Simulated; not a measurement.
# The band structure of TiS₂

TiS₂ in the trigonal space group P3̄m1, with a = 3.412 Å and c = 5.695 Å. These bands were calculated with the LDA functional (a plane-wave cutoff of 420 eV and 15 × 15 × 8 k-points). Dots are the computed points. Zero is the Fermi level.

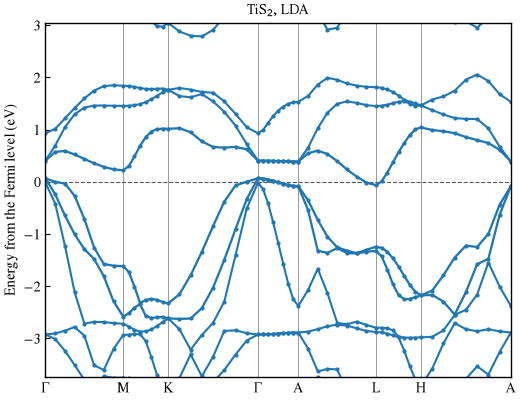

There is no gap: three bands pass through the Fermi level on the path. The bands overlap by only 0.13 eV, and LDA tends to make gaps too small, so the real material may have a small gap. The lowest of them runs from −2.62 eV between K and Γ (about 13 % of the way from K) to 0.07 eV at Γ. Another, higher up, runs from −2.33 eV at K to 0.07 eV at Γ.

Wall times of the underlying runs (LDA, TiS2, 3 atoms, k-mesh 15×15×8, cutoff 420 eV), all on 4 threads of Arm Neoverse V2, shared host:

| run | dense mesh | wall time |
| --- | --- | --- |
| relaxation of atoms | – | 8.8 s |
| SCF, dense-mesh levels and bands, from a saved state | 18×18×10 | 5.3 s |
